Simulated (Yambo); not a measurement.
# SrTiO₃: absorption with the interaction of electron and hole

Tausonite (SrTiO₃), cubic, space group Pm3̄m (No. 221); a = 3.905 Å. Yambo solved the Bethe–Salpeter equation on PBE bands, whose empty ones were raised by 1.63 eV, with 3 filled and 3 empty bands. The dashed curve leaves the interaction of electron and hole out. All lines were widened by a Gaussian of 0.34 eV.

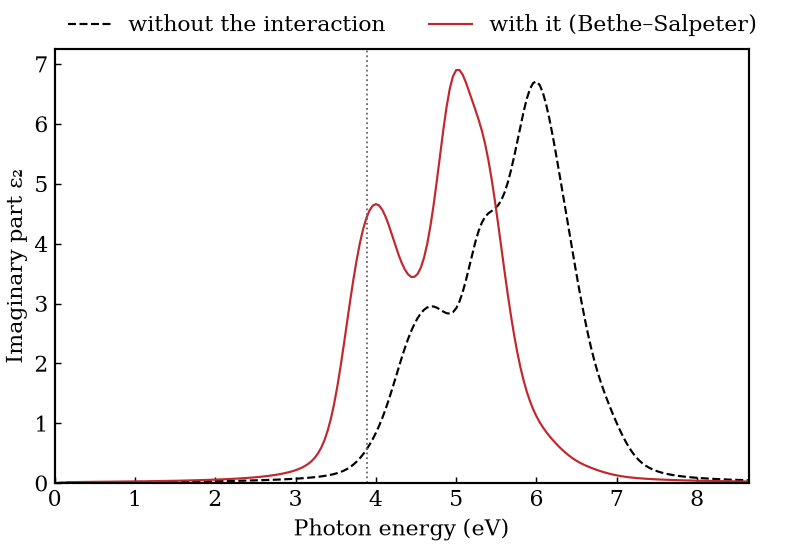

The dotted line marks the smallest vertical gap on the mesh, 3.89 eV. The interaction adds strength to the first part of the spectrum. The tallest peak lies at 5.0 eV with the interaction and at 6.0 eV without.

On a mesh of 12 × 12 × 12 k-points a binding energy isn't settled, but the trend is clear. All energies rest on the gap that was put in, which can be off by over 1 eV. Only the bands nearest the gap take part, so both curves lack strength, most of all at high energy.

Unless a measurement is named, the values are calculated.

Run time: 7.7 min on 8 MPI ranks of Arm Neoverse V1, shared host (Yambo, BSE, from stored screening, PBE, SrTiO3, 5 atoms, k-mesh 12×12×12, cutoff 76 Ry, 3 empty bands). The earlier runs whose files it reads are not counted.
